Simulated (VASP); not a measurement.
# BaF₂: electron bands, by element

Frankdicksonite (BaF₂) in the cubic space group Fm3̄m, with a = 6.200 Å. Calculated in VASP with the LDA functional (a plane-wave cutoff of 460 eV and 6 × 6 × 6 k-points). The size of the dots shows how much of each state lies on each element, as shares of the weight projected on atoms.

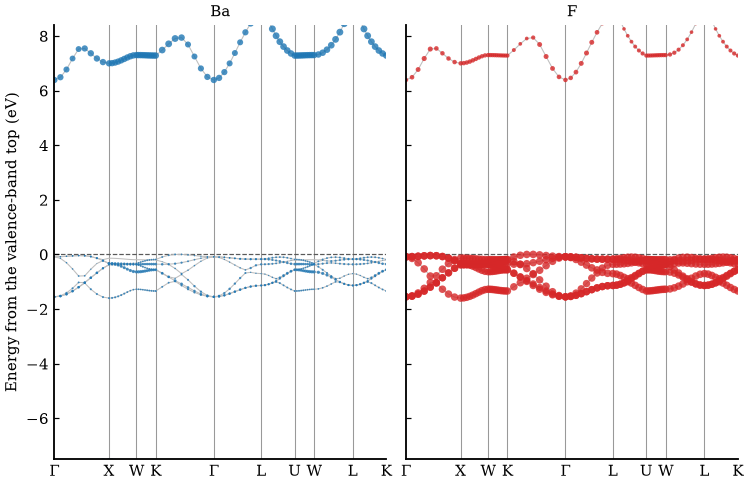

At the valence-band top, between K and Γ (about 44 % of the way from K), 95 % of the weight lies on F and 5 % on Ba. At the conduction-band bottom, at Γ, 67 % of the weight lies on Ba and 33 % on F. On the lines shown, the highest filled state is between K and Γ (about 44 % of the way from K), the lowest empty one at Γ. The gap between them is 6.39 eV and indirect; the smallest vertical gap is 6.48 eV, at Γ. LDA as a rule gives too small a gap, so the measured one is probably larger. The run leaves out spin–orbit coupling, which splits some of these bands by up to a few tenths of an eV.

Measured cost: 21 s on 4 MPI ranks of Intel Xeon Platinum 8488C (Sapphire Rapids), shared host (VASP, SCF and bands, LDA, BaF2, 3 atoms, k-mesh 6×6×6, cutoff 460 eV).
